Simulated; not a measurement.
# How much light BaTiO₃ reflects

BaTiO₃, cubic, space group Pm3̄m (No. 221), a = 4.006 Å. The program computed the response with LDA, from independent transitions between the bands, on a mesh of 6 × 6 × 6 k-points, with Gaussian lines of 0.17 eV full width. The curve follows from the dielectric function.

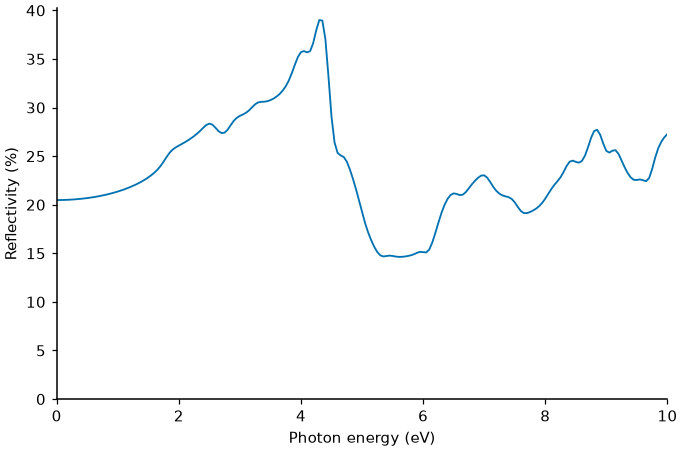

At normal incidence a surface in air reflects 21.4 % of light of 1.0 eV. In the range shown reflectivity peaks at 4.3 eV with 39 %.

Small bumps, above all near the onset, can be left over from the k-mesh. Excitons are missing, so measured absorption is stronger near its onset. Local fields are left out too. LDA as a rule gives too small a gap, so direct absorption probably starts at a higher energy in the real crystal. As a pure bulk crystal this form is stable only at raised temperature.

Measured cost: 14 s on 4 threads of Intel Xeon Platinum 8259CL at 2.50GHz (Skylake/Cascade Lake), shared host (SCF and optical response, LDA, BaTiO3, 5 atoms, k-mesh 6×6×6, cutoff 420 eV, dense mesh 6×6×6).
